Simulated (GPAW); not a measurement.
# GdZn2: which magnetic order is lowest

Does GdZn2 prefer parallel or opposed moments, or none?

Program: GPAW 26.7.0. Level of theory: PBE with U = 6 eV on Gd f; plane waves with GPAW's PAW setups, scalar-relativistic. Results are calculated unless marked as measured.

## Step 1: The structure

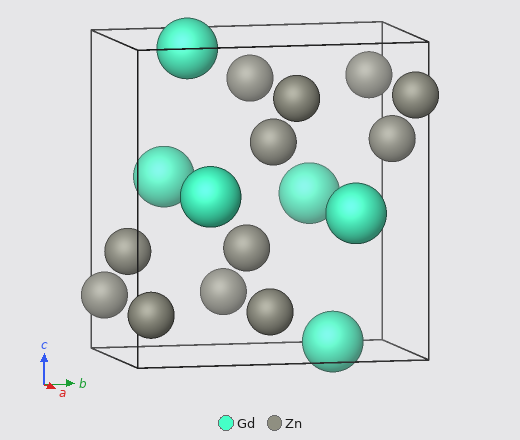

Start, viewed slightly off an axis; gadolinium teal, zinc grey. This picture shows the conventional cell, with its axes. Some periodic images of atoms are drawn too.

The cell comes from a database of computed structures and need not be the stable phase.

## Step 2: Order 1, typed as ferro ++

The parallel start comes first: it fits the smallest cell, keeps the most symmetry and shows whether parallel moments form. A Hubbard U of customary size acts on the open shell; it was not fitted to this crystal.

order1.py

```python
import json
import numpy as np
from ase import Atoms
from ase.parallel import paropen, parprint
from gpaw import GPAW

atoms = Atoms(['Gd', 'Gd', 'Zn', 'Zn', 'Zn', 'Zn'],
    cell=[[-2.23272912, 3.56464633, 3.79564344],
         [2.23272912, -3.56464633, 3.79564344],
         [2.23272912, 3.56464633, -3.79564344]],
    scaled_positions=[[0.21750602, 0.46750602, 0.75],
         [0.78249398, 0.53249398, 0.25],
         [0.38030185, 0.83457014, 0.54573172],
         [0.61969815, 0.16542986, 0.45426828],
         [0.21116158, 0.16542986, 0.04573172],
         [0.78883842, 0.83457014, 0.95426828]],
    pbc=True,
    magmoms=[7.0, 7.0, 0.0, 0.0, 0.0, 0.0])
atoms.calc = GPAW(mode={'name': 'pw', 'ecut': 700},
    xc='PBE',
    kpts={'size': (8, 8, 8), 'gamma': True},
    occupations={'name': 'fermi-dirac', 'width': 0.05},
    convergence={'density': 1e-05, 'energy': 1e-05},
    maxiter=200,
    setups={'Gd': ':f,6.0'},
    symmetry={'tolerance': 1e-4},
    txt='order1.txt')
e = atoms.get_potential_energy(force_consistent=True)
res = {'free_energy': e, 'energy_sigma0': atoms.get_potential_energy(), 'fermi_energy': atoms.calc.get_fermi_level()}
res['moments'] = atoms.get_magnetic_moments().tolist()
res['total'] = atoms.get_magnetic_moment()
parprint('site moments (muB):', np.round(res['moments'], 3))
parprint(f"total moment: {res['total']:.3f} muB")
parprint(f'free energy: {e:.6f} eV')
atoms.calc.write('order1.gpw')
with paropen('results.json', 'w') as f:
    json.dump(res, f)
```

The run is started by

```bash
OMP_NUM_THREADS=1 mpirun -n 4 gpaw python order1.py > order1.log
```

Output:

```text
site moments (muB): [7.06  7.06  0.019 0.019 0.019 0.019]
total moment: 15.230 muB
free energy: -34.364322 eV

--- order1.txt ---
Input parameters:
  mode=PW(ecut=700),
  convergence={'density': 1e-05, 'energy': 1e-05},
  kpts=MonkhorstPack(size=(8, 8, 8), gamma=True),
  maxiter=200,
  occupations=Occupations(name='fermi-dirac', width=0.05),
  setups={'Gd': ':f,6.0'},
  symmetry=Symmetry(tolerance=0.0001),
  xc=XC(name='PBE')

Diagonalizing LCAO Hamiltonian
Converting LCAO to pw mode

        Gd
              Zn

         Zn Zn

       Zn
             Gd

Atoms  # Å, Bohr magnetons
|   | symbol |         x |        y |         z |    initial magnetic moments |
|---|--------|-----------|----------|-----------|-----------------------------|
| 0 |     Gd |  2.232729 | 1.782323 | -0.246671 | ( 0.0000,  0.0000,  7.0000) |
| 1 |     Gd |  0.000000 | 1.782323 |  4.042315 | ( 0.0000,  0.0000,  7.0000) |
| 2 |     Zn |  2.232729 | 0.326035 |  2.539818 | ( 0.0000,  0.0000,  0.0000) |
| 3 |     Zn | -0.000000 | 3.238612 |  1.255826 | ( 0.0000,  0.0000,  0.0000) |
| 4 |     Zn |  0.000000 | 0.326035 |  1.255826 | ( 0.0000,  0.0000,  0.0000) |
| 5 |     Zn |  2.232729 | 3.238612 |  2.539818 | ( 0.0000,  0.0000,  0.0000) |

Unit cell  # Å
| periodic |         x |         y |         z |  lengths |     angles |
|----------|-----------|-----------|-----------|----------|------------|
|      yes | -2.232729 |  3.564646 |  3.795643 | 5.665571 | 133.581881 |
|      yes |  2.232729 | -3.564646 |  3.795643 | 5.665571 | 102.021154 |
|      yes |  2.232729 |  3.564646 | -3.795643 | 5.665571 |  95.873743 |

Number of symmetries: 4

BZ-sampling:
  Number of BZ points: 512
  Number of IBZ points: 150

  Monkhorst-Pack size: [8, 8, 8]
  Monkhorst-Pack shift: [0.0625, 0.0625, 0.0625]

K-points  # in reciprocal-cell coordinates
|     |                                coordinates |     weight |
|-----|--------------------------------------------|------------|
|   0 | (  0.00000000,   0.00000000,   0.00000000) | 0.00195312 |
|   1 | (  0.00000000,   0.12500000,  -0.12500000) | 0.00390625 |
|   2 | (  0.00000000,   0.25000000,  -0.25000000) | 0.00390625 |
|   3 | (  0.00000000,   0.37500000,  -0.37500000) | 0.00390625 |
|   4 | (  0.00000000,   0.50000000,   0.50000000) | 0.00195312 |
|   5 | (  0.12500000,  -0.37500000,   0.25000000) | 0.00781250 |
|   6 | (  0.12500000,  -0.37500000,   0.37500000) | 0.00390625 |
|   7 | (  0.12500000,  -0.25000000,   0.12500000) | 0.00781250 |
|   8 | (  0.12500000,  -0.25000000,   0.25000000) | 0.00390625 |
|   9 | (  0.12500000,  -0.12500000,  -0.12500000) | 0.00390625 |
| ... |                                            |            |
| 149 | (  0.50000000,   0.50000000,   0.50000000) | 0.00195312 |

Plane wave coefficients: 5109
Cutoff: 700.0 eV

Spin-components: 2 (collinear spins)
Bands:           63
Projectors:      40
Spin-degeneracy: 1
Datatype:        complex128

Parallelization:
  kpt:    4
  domain: 1
  band:   1

Density:
  Valence electrons: 84.0
  Components: 2
  Grid points: [35 35 35]
  Charge: 0.0  # |e|

Potential:
  Grid points: [35 35 35]

species:
  Gd:
    name:    Gadolinium
    Z:       64.0
    valence: 18
    core:    46
    charge:  0.0  # [|e|]
    Hubbard: {U: 6.0,  # eV
              l: 3,
              scale: True}
    compensation charges:
      type: gauss
      rc: 0.35  # [Å]
      lmax: 2
    cutoffs:
      filter: 1.17  # [Å]
      core: 1.83  # [Å]
    projectors
    | kind |    occ | energy [eV] | rcut [Å] |
    |------|--------|-------------|----------|
    |   5s |  2.000 |     -49.740 |    1.164 |
    |   6s |  2.000 |      -4.126 |    1.164 |
    |   5p |  6.000 |     -27.264 |    1.164 |
    |   6p |  0.000 |      -1.333 |    1.164 |
    |   5d |  1.000 |      -2.532 |    1.164 |
    |   4f |  7.000 |      -8.689 |    1.164 |
    |    d |        |      24.679 |    1.164 |
    |    f |        |      18.522 |    1.164 |

    Using partial waves for Gd as LCAO basis

  Zn:
    name:    Zinc
    Z:       30.0
    valence: 12
    core:    18
    charge:  0.0  # [|e|]
    compensation charges:
      type: gauss
      rc: 0.37  # [Å]
      lmax: 2
    cutoffs:
      filter: 2.14  # [Å]
      core: 2.28  # [Å]
    projectors
    | kind |    occ | energy [eV] | rcut [Å] |
    |------|--------|-------------|----------|
    |   4s |  2.000 |      -5.977 |    1.286 |
    |   4p |  0.000 |      -1.117 |    1.270 |
    |   3d | 10.000 |     -10.142 |    1.180 |
    |    s |        |      21.234 |    1.286 |
    |    p |        |      26.095 |    1.270 |
    |    d |        |      17.070 |    1.180 |

    Using partial waves for Zn as LCAO basis

Reference energy: -808848.454462  # eV

eigensolver:
  PPCG
  Converge bands: occupied
  niter=2

density mixing:
  MSR1-Mixer
  Pratt-step length: 0.05
  Maximum mixing coefficient: 0.75
  Old densities: 10
  SVD Regularization: 0.005
  Good broyden scale: 1.0
  Trust region scale: 1.0
  Backstep threshold: 4.0
  History deletion threshold: 6.0
  Fourier metric: weight=20.0, sigma=0.015

occupation numbers:
  Fermi-Dirac:
    width: 0.0500  # eV

poisson solver:
  ecut: 5600.0  # eV

xc functional:
  name: PBE with 2 nearest neighbor stencil

convergence criteria:
- Maximum integral of absolute [dens]ity change: 1e-05 electrons / valence electron
- Maximum [total energy] change in last 3 cyles: 1e-05 eV / valence electron
- Maximum integral of absolute [eigenst]ate change: 4e-08 eV^2 / valence electron
maximum number of iterations: 200

SCF iterations
|iter     |      energy | eigst |  dens |  magmom |
|---------|-------------|-------|-------|---------|
|iter:   1|       0s |  -43.932123 | +1.07 |       | +13.9946|
|iter:   2|      86s |  -40.397379 | -0.21 | -1.01 | +13.9781|
|iter:   3|     178s |  -36.432372 | -0.06 | -1.14 | +14.1881|
|iter:   4|     241s |  -34.407432 | -0.02 | -1.32 | +14.4831|
|iter:   5|     301s |  -34.322762 | -0.25 | -1.59 | +14.7308|
|iter:   6|     360s |  -34.422179 | -0.95 | -1.76 | +14.9832|
|iter:   7|     421s |  -34.375227 | -1.76 | -1.98 | +15.0376|
|iter:   8|     485s |  -34.352252 | -1.88 | -2.21 | +15.1061|
|iter:   9|     545s |  -34.344977 | -2.40 | -2.48 | +15.1533|
|iter:  10|     602s |  -34.342974 | -2.63 | -2.75 | +15.2033|
|iter:  11|     670s |  -34.343087 | -3.36 | -3.13 | +15.2252|
|iter:  12|     758s |  -34.343118c| -4.21 | -3.62 | +15.2332|
|iter:  13|     841s |  -34.343121c| -5.26 | -4.08 | +15.2330|
|iter:  14|     930s |  -34.343122c| -6.07 | -4.40 | +15.2325|
|iter:  15|    1020s |  -34.343122c| -6.46 | -4.63 | +15.2319|
|iter:  16|    1108s |  -34.343122c| -7.14 | -4.90 | +15.2311|
|iter:  17|    1193s |  -34.343122c| -7.33 | -5.13c| +15.2305|
|iter:  18|    1232s |  -34.343122c| -8.03c| -5.46c| +15.2303|

Converged in 18 steps
Energy contributions relative to reference atoms: (reference = -808848.454462)

Energy contributions:
  Kinetic:          64.187651
  Coulomb:         -49.787517
  Zero:             -1.207043
  External:          0.000000
  Xc:              -47.515013
  Entropy:          -0.042400
  Spinorbit:         0.000000
  ----------------------------
  Free energy:     -34.364322
  Extrapolated:    -34.343122

dipole moment: (-0.000001, -0.000001, -0.000001)  # |e|*Ang

Total magnetic moment: (0.000000, 0.000000, 15.230292)

Local magnetic moments
|        x |        y |        z |
|----------|----------|----------|
| 0.000000 | 0.000000 | 7.060069 |  # Gd   0
| 0.000000 | 0.000000 | 7.060069 |  # Gd   1
| 0.000000 | 0.000000 | 0.019317 |  # Zn   2
| 0.000000 | 0.000000 | 0.019317 |  # Zn   3
| 0.000000 | 0.000000 | 0.019318 |  # Zn   4
| 0.000000 | 0.000000 | 0.019318 |  # Zn   5

Fermi level: 7.926
Eigenvalues  # (at kpt = [0.000, 0.000, 0.000])
| band index |      eig [eV] | occ [0-1] |      eig [eV] | occ [0-1] |
|------------|---------------|-----------|---------------|-----------|
|          0 |       -37.433 |     1.000 |       -34.206 |     1.000 |
|        ... |               |           |               |           |
|         35 |         0.976 |     1.000 |         8.011 |     0.154 |
|         36 |         0.984 |     1.000 |         8.915 |     0.000 |
|         37 |         1.079 |     1.000 |         9.578 |     0.000 |
|         38 |         1.128 |     1.000 |        10.962 |     0.000 |
|         39 |         1.175 |     1.000 |        11.114 |     0.000 |
|         40 |         1.301 |     1.000 |        11.116 |     0.000 |
|         41 |         1.315 |     1.000 |        11.151 |     0.000 |
|         42 |         1.330 |     1.000 |        11.298 |     0.000 |
|         43 |         3.435 |     1.000 |        11.396 |     0.000 |
|         44 |         5.594 |     1.000 |        11.398 |     0.000 |
|         45 |         6.354 |     1.000 |        11.434 |     0.000 |
|         46 |         6.580 |     1.000 |        11.457 |     0.000 |
|         47 |         6.755 |     1.000 |        11.477 |     0.000 |
|         48 |         6.921 |     1.000 |        11.508 |     0.000 |
|         49 |         7.332 |     1.000 |        11.552 |     0.000 |
|        ... |               |           |               |           |
|         62 |        15.151 |     0.000 |        15.847 |     0.000 |

No gap
No difference between direct/indirect transitions
```

It took 23 min on 4 MPI ranks of Intel Xeon Platinum 8259CL at 2.50GHz (Skylake/Cascade Lake), shared host; peak memory 3 GiB.

Spin moment in the augmentation sphere by atom:

| atom | spin moment in the augmentation sphere (μB) |
| --- | --- |
| Gd1 | 7.06 |
| Gd2 | 7.06 |
| Zn3 | 0.02 |
| Zn4 | 0.02 |
| Zn5 | 0.02 |
| Zn6 | 0.02 |

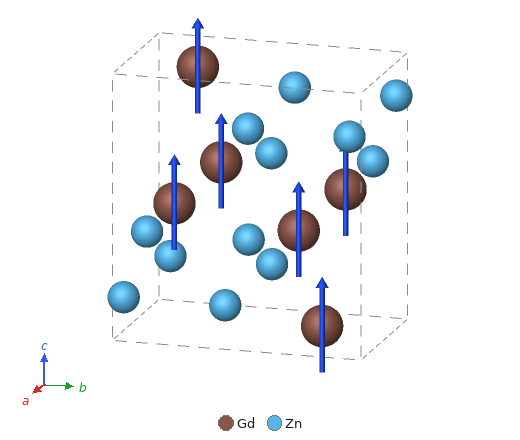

Spin moment in the augmentation sphere as arrows, the longest 7.06 μB. Up and down stand for the sign. Arrows give size and sign along the axis of quantisation, drawn up and down the page. Some periodic images of atoms are drawn too.

This step gave:

```yaml
magnetization: 15.23 μB
final_state: ferromagnetic
```

After 18 cycles the largest moment stands at 7.06 μB.

(Part 1 of 2 ends here.)

[Logs and program files are shortened in this print: banners, set-up blocks, solver, clock and traceback lines can be left out without a mark of their own.]

[Logs are printed without paths, hosts, clocks, repeated set-up lines and the standing remarks that a program may print on its own settings, such as how far it seeks lower states.]

[Hosts, paths, dates, database ids (printed as entryN), source tags and the programs' standing remarks are cut or masked in the printed files.]

[Where a cell is said to come from a database of computed structures, the database is the Materials Project.]
